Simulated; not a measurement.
# Run report: CsGeI3, single-point calculation

System: CsGeI3 (R3m, 5 atoms in the cell).
Method: DFT PBEsol, scalar-relativistic, plane waves, PAW, no spin polarisation.

The structure derives from an entry of the Crystallography Open Database. Figures and captions count atoms from 1; the log counts them from 0 in places.

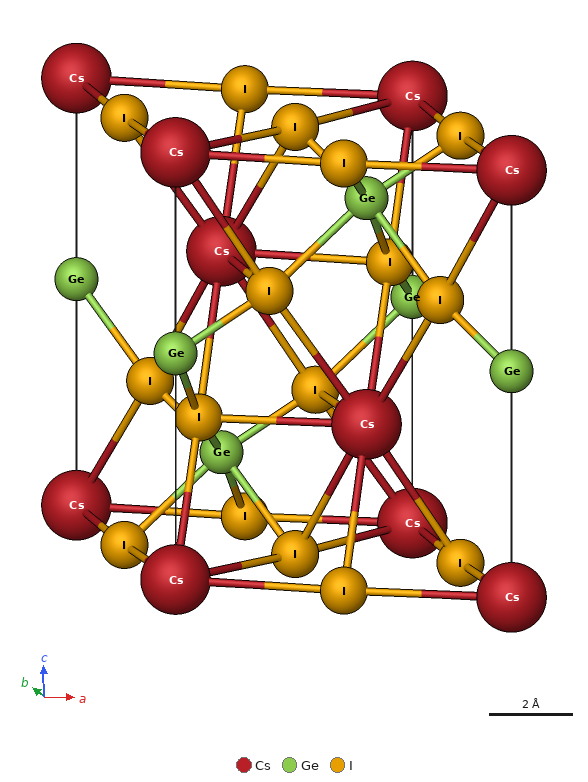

*The structure (ball-and-stick view of the cell 3 times as large as that of the calculation, set on its symmetry axes, seen slightly off an axis). An atom can appear more than once, as a periodic image.*

Near neighbours in the periodic cell (some may lie outside the picture): Cs has 12 I at 4.18 to 4.31 Å; Ge has 6 I at 2.75 to 3.26 Å; I has 4 Cs at 4.18 to 4.31 Å and 2 Ge at 2.75 to 3.26 Å.

### The input
```yaml
crystal:
  lattice:
    - [4.1791, 2.41280451, 3.5366]
    - [-4.1791, 2.41280451, 3.5366]
    - [0.0, -4.8256090199, 3.5366]
  atoms:
    - { symbol: Cs, position: [0.01, 0.01, 0.01] }
    - { symbol: Ge, position: [0.53943, 0.53943, 0.53943] }
    - { symbol: I, position: [0.50693, 0.99874, 0.50693] }
    - { symbol: I, position: [0.50693, 0.50693, 0.99874] }
    - { symbol: I, position: [0.99874, 0.50693, 0.50693] }
basis:
  ecutwfc: 420
  fft_grid_basis: typed
kpoints:
  mp_grid: { grid: [6, 6, 6] }
hamiltonian:
  xc: pbesol
  pseudopotentials: { kind: paw }
scf:
  occupations: { method: gaussian, width: 0.05 }
output:
  forces: true
  stress: true
  eigenvalues: true
  bader: true
  write_density: true
  volumetric_format: npy
```

Machine: 2 threads of Arm Neoverse N1, 98 GiB of memory available, shared host.

Launch command:
```bash
dft run input.yaml --threads 2 --pin off --max-ram 4096MiB --backend cpu --events-out ev --progress --plain --runs-dir out
```

### What the program printed
```
Engine: dft, aarch64-unknown-linux-gnu
Pseudopotentials: kind: paw
Pseudopotential: Cs, paw, valence charge 9, recommended cutoff 420 eV (normal), Cs.paw
Pseudopotential: Ge, paw, valence charge 14, recommended cutoff 420 eV (normal), Ge.paw
Pseudopotential: I, paw, valence charge 17, recommended cutoff 420 eV (normal), I.paw
Functional definition: PBEsol
  exchange = pbesol_x
  correlation = pbesol_c
Crystal: 5 atoms, lattice volume = 213.965 Å³
Basis set: ecut = 420 eV, 4139 PW (Γ), exchange–correlation on 80×80×80 points (8 copies of the dense FFT grid, shifted against one another)
Bands: 45, of which v1, the nominal top of the filled ones, is band 37 counted from 1 (36 counted from 0)
Symmetry: 6 space group operations
Space group: R3m (ITA 160), of the structure as read, at distance tolerance 6.0e-5 Å
k-points: 32 of 216 (time reversal used)
Non-local potential: Cs, projectors of the file, l = 0: 3, l = 1: 2, l = 2: 2, l = 3: 2
Non-local potential: Ge, projectors of the file, l = 0: 2, l = 1: 2, l = 2: 3, l = 3: 1
Non-local potential: I, projectors of the file, l = 0: 2, l = 1: 2, l = 2: 2, l = 3: 2
PAW form: soft (Blöchl's): semilocal exchange-correlation on the pseudo side does not see the compensation charge
PAW frozen core: Cs, regenerated for the run's functional, and the local potential with it (the file was generated under x = pbe(κ = 0.804, μ = 0.2195149727645171), c = pbe(β = 0.06672455060314922))
PAW frozen core: Ge, regenerated for the run's functional, and the local potential with it (the file was generated under x = pbe(κ = 0.804, μ = 0.2195149727645171), c = pbe(β = 0.06672455060314922))
PAW frozen core: I, regenerated for the run's functional, and the local potential with it (the file was generated under x = pbe(κ = 0.804, μ = 0.2195149727645171), c = pbe(β = 0.06672455060314922))
PAW one-centre angular grid: Cs, 194 points (default); XC on 64 Gauss nodes
PAW one-centre angular grid: Ge, 590 points (default); XC on 64 Gauss nodes
PAW one-centre angular grid: I, 590 points (default); XC on 64 Gauss nodes
Initial density: superposition of atomic densities (neutral atoms: chi_scale 0, normalization atom), corrected by the library's trained network
Initial wavefunctions: pseudopotential atomic-orbital guess
Functional: x = pbesol(κ = 0.804, μ = 0.12345679012345678), c = pbesol(β = 0.046)
SCF iter   1: F=—  HF=-32140.323453 eV  |F-HF|=—  |Δ(HF+E_count)|=         —  Δρ=1.64e-3  dr2=6.60e-3  ethr=1.77e-3  ⟨swp⟩=9.6  Hψ=6673  notcnv=0  defer=14
preconditioner: auto → Resta (q_TF=auto, 2.286 Å⁻¹)  ε∞=3.1  [insulator: Δε(μ)=0.740 eV  Ē_g=9.818 eV  σ=0.050 eV  W_gap=1.00  n_scr=32 (ndim 8)  ℏωp=14.4 eV  f_vac=0.098  D(μ)=0.00/eV (n_scr^D=0)  ε∞_Penn≈3.1]
SCF iter   2: F=—  HF=-32140.319615 eV  |F-HF|=—  |Δ(HF+E_count)|=   3.84e-3  Δρ=1.11e-3  dr2=2.69e-3  ethr=8.92e-6  ⟨swp⟩=2.0  Hψ=2957  notcnv=0  defer=34
SCF iter   3: F=—  HF=-32140.320304 eV  |F-HF|=—  |Δ(HF+E_count)|=   6.88e-4  Δρ=5.94e-4  dr2=9.70e-4  ethr=3.63e-6  ⟨swp⟩=2.1  Hψ=2573  notcnv=0  defer=10
automatic band count: iteration 3 solves 44 bands in place of 45: the levels show a gap, and the empty bands left out lie too high to hold charge; the band table lists the bands solved (type scf.n_extra_bands for more)
SCF iter   4: F=—  HF=-32140.319706 eV  |F-HF|=—  |Δ(HF+E_count)|=   5.97e-4  Δρ=1.87e-4  dr2=9.47e-5  ethr=1.31e-6  ⟨swp⟩=2.0  Hψ=2563  notcnv=0  defer=10
SCF iter   5: F=—  HF=-32140.319667 eV  |F-HF|=—  |Δ(HF+E_count)|=   3.91e-5  Δρ=3.89e-5  dr2=6.29e-6  ethr=1.28e-7  ⟨swp⟩=2.0  Hψ=2563  notcnv=0  defer=10
SCF iter   6: F=—  HF=-32140.319668 eV  |F-HF|=—  |Δ(HF+E_count)|=   7.81e-7  Δρ=1.76e-5  dr2=7.69e-7  ethr=8.50e-9  ⟨swp⟩=2.0  Hψ=2083  notcnv=0  defer=10
SCF iter   7: F=-32140.319668 eV  HF=-32140.319668 eV  |F-HF|=1.45e-8  |Δ(HF+E_count)|=   2.06e-7  Δρ=5.17e-6  dr2=7.22e-8  ethr=1.35e-10  ⟨swp⟩=8.4  Hψ=7084  notcnv=0
SCF 1 converged in 7 iterations: F = -32140.319668 eV  dr2 = 7.22e-8
  greatest PAW one-centre occupation: 0.999 electrons in one spin orbital (limit 2), on the I atom at site 4 (counted from 0), in its partial waves of l = 2
SCF converged after 7 iterations
Free energy (F): -32140.319668 eV
Harris-Foulkes:  -32140.319668 eV  (|F-HF|=1.45e-8)
Internal energy: -32140.319668 eV  (E = F + TS)
E sigma→0 (E₀):  -32140.319668 eV
Fermi energy:    5.521157 eV
--- Per-component energies (eV) ---
  E_band       = -1434.568897
  E_kinetic    = 818.295346
  E_local      = -10126.775839  (includes V_loc(G=0)·N_el)
  E_nonlocal   = 179.573106
  E_hartree    = 4922.012104
  E_xc         = -628.141534
  E_vxc        = -574.518674  (∫ρ·V_xc dr)
  E_paw        = -21166.418752  (= ΣΔE_a)
  E_vpaw       = -1575.160630  (= ΣTr[D̂ρ^β])
  E_aug_tail   = 0.000369  (compensation charges beyond the density's cutoff)
  E_ewald      = -6141.162990
  E_core_change = 2.298522  (= ΣΔE_core)
  E_smearing   = -0.000000  (= −TS)
  E_closure    = -0.000000  (closes the sum)
  Σ components = -32140.319668   (vs F -32140.319668, Δ=0.00e0)
--- Forces (eV/Å), atoms counted from 1 ---
  atom   1  Cs    -0.00000000     0.00000000     0.00063815
  atom   2  Ge     0.00000000    -0.00000000    -0.09413496
  atom   3  I     -0.08037567     0.04640491     0.03118621
  atom   4  I     -0.00000000    -0.09280983     0.03118621
  atom   5  I      0.08037567     0.04640491     0.03118621
  max |Σ_I F_I| component: 6.18e-5 eV/Å
--- Stress (GPa, compression-positive) ---
       -0.373319       0.000000       0.000000
        0.000000      -0.373319      -0.000000
        0.000000      -0.000000      -0.464047
  P = ⅓ Tr σ = -0.4036 GPa (-4.036 kbar)
--- Band table (eV; the first three rows and the last of 32) ---
  k-point 0: bands = ["-39.6068", "-39.6062", "-39.6062", "-39.5622", "-39.5618", "-39.5618", "-39.5610", "-39.5610", "-39.5607", "-39.4403", "-39.4403", "-39.4403", "-39.4396", "-39.4396", "-39.4391", "-19.7225", "-19.7225", "-19.7085", "-19.7085", "-19.7021", "-16.3860", "-8.0133", "-7.0217", "-7.0217", "-3.1884", "-3.1884", "-3.1845", "-1.9070", "0.7374", "0.7374", "1.0608", "3.2489", "3.2489", "3.4012", "3.5574", "3.5726", "3.5726", "7.9327", "8.5283", "8.6350", "8.6350", "8.9078", "8.9078", "10.2777"]
  k-point 1: bands = ["-39.6068", "-39.6063", "-39.6062", "-39.5621", "-39.5618", "-39.5618", "-39.5611", "-39.5610", "-39.5607", "-39.4403", "-39.4403", "-39.4403", "-39.4396", "-39.4395", "-39.4392", "-19.7225", "-19.7225", "-19.7085", "-19.7084", "-19.7021", "-16.3857", "-7.9714", "-7.0738", "-7.0205", "-3.1848", "-3.1833", "-3.1763", "-2.0734", "0.7529", "0.7658", "1.4621", "3.1799", "3.1972", "3.3342", "3.4335", "3.5231", "3.5515", "8.2573", "8.6064", "8.8011", "8.9014", "8.9566", "9.2026", "9.7161"]
  k-point 2: bands = ["-39.6067", "-39.6063", "-39.6062", "-39.5621", "-39.5617", "-39.5616", "-39.5612", "-39.5611", "-39.5608", "-39.4403", "-39.4403", "-39.4403", "-39.4396", "-39.4395", "-39.4392", "-19.7225", "-19.7224", "-19.7085", "-19.7084", "-19.7021", "-16.3853", "-7.8687", "-7.1969", "-7.0180", "-3.1776", "-3.1754", "-3.1633", "-2.3293", "0.8159", "0.8271", "2.1558", "3.0366", "3.0730", "3.1942", "3.3057", "3.4509", "3.6228", "7.5670", "8.9924", "9.0683", "9.3391", "9.5503", "9.8017", "9.8845"]
  k-point 31: bands = ["-39.6066", "-39.6063", "-39.6063", "-39.5618", "-39.5616", "-39.5616", "-39.5613", "-39.5613", "-39.5610", "-39.4404", "-39.4403", "-39.4403", "-39.4394", "-39.4394", "-39.4394", "-19.7224", "-19.7224", "-19.7085", "-19.7085", "-19.7022", "-16.3836", "-7.4493", "-7.2477", "-7.2477", "-3.6786", "-3.2241", "-3.2241", "-3.2217", "2.0334", "2.1640", "2.1640", "2.9136", "2.9136", "4.0365", "4.0418", "4.0418", "5.1421", "5.9002", "6.1794", "6.1794", "8.6823", "9.6831", "9.7283", "9.7283"]
--- Bader charges: 5 sites ---
  site symbol  charge [e]  shift [e]
     0     Cs      0.8416     0.0000
     1     Ge      0.6547     0.0004
     2      I     -0.4988     0.0001
     3      I     -0.4988     0.0001
     4      I     -0.4988     0.0001
  estimated error of the sums over rays = 2.8e-4 e
```

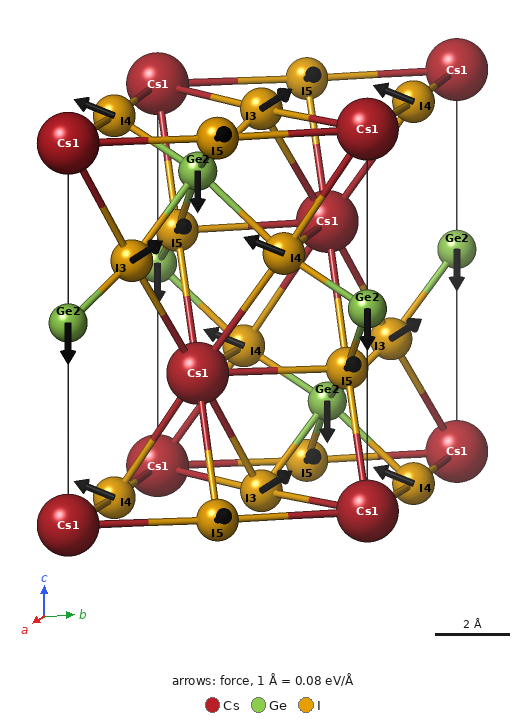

*Forces on the atoms as black arrows (ball-and-stick view of the cell 3 times as large as that of the calculation, set on its symmetry axes, seen slightly off an axis; atoms are numbered from 1 in the order of the input).*

The largest act on all 3 I atoms (0.10 eV/Å); Ge2 (0.09 eV/Å). The geometry is not a stationary point of this energy.

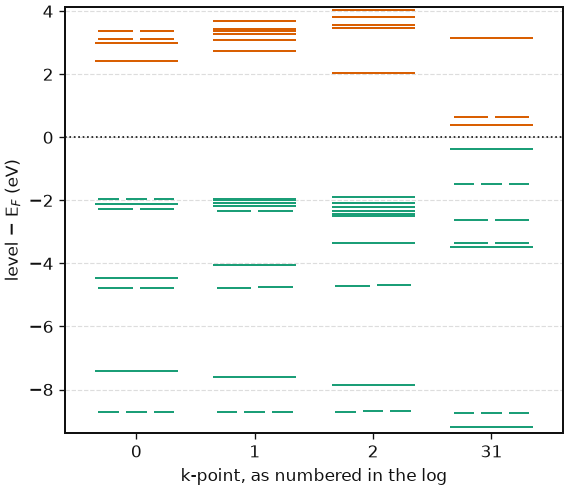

*Kohn–Sham levels near the Fermi level (dotted) at the few k-points that the log prints; levels within 0.02 eV of each other stand side by side.*

Among these points the highest filled and lowest empty levels are 0.76 eV apart, which is the gap on the mesh.

### Summary

```json
{"quantity": "outcome", "value": "converged"}
{"quantity": "space group (tolerance 0.01 Å)", "value": "R3m (160)"}
{"quantity": "electrons treated", "value": "74"}
{"quantity": "free energy", "value": "−32140.3197 eV"}
{"quantity": "Fermi energy", "value": "5.521 eV"}
{"quantity": "gap on the k-point mesh", "value": "0.76 eV"}
{"quantity": "pressure", "value": "−0.40 GPa"}
{"quantity": "largest force (length of the vector)", "value": "0.098 eV/Å"}
{"quantity": "wall time", "value": "51 s (CPU time 1.7 min)"}
{"quantity": "peak memory", "value": "0.56 GiB"}
```
